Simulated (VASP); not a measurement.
# TlBiS₂: electron bands, by element

TlBiS₂ in the trigonal space group R3̄m, with a = 4.104 Å and c = 21.872 Å. Calculated in VASP with the r²SCAN functional (a plane-wave cutoff of 350 eV and 6 × 6 × 6 k-points). The size of the dots shows how much of each state lies on each element, as shares of the weight projected on atoms.

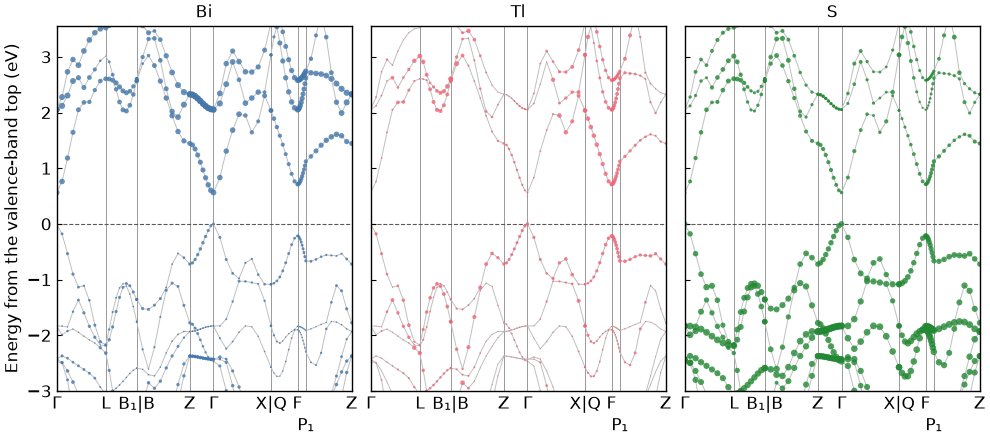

At the valence-band top, at Γ, 62 % of the weight lies on S, 23 % on Tl and 15 % on Bi. At the conduction-band bottom, at Γ, 68 % of the weight lies on Bi, 25 % on S and 7 % on Tl. Both band edges lie at Γ on this path. The gap is 0.56 eV and direct on this path, to within 0.01 eV. The run leaves out spin–orbit coupling, which for Bi and Tl splits and shifts bands noticeably.

The run (VASP, SCF and bands, r2SCAN, TlBiS2, 4 atoms, k-mesh 6×6×6, cutoff 350 eV) took 3.6 min on 8 MPI ranks of Intel Xeon Platinum 8259CL at 2.50GHz (Skylake/Cascade Lake), shared host.
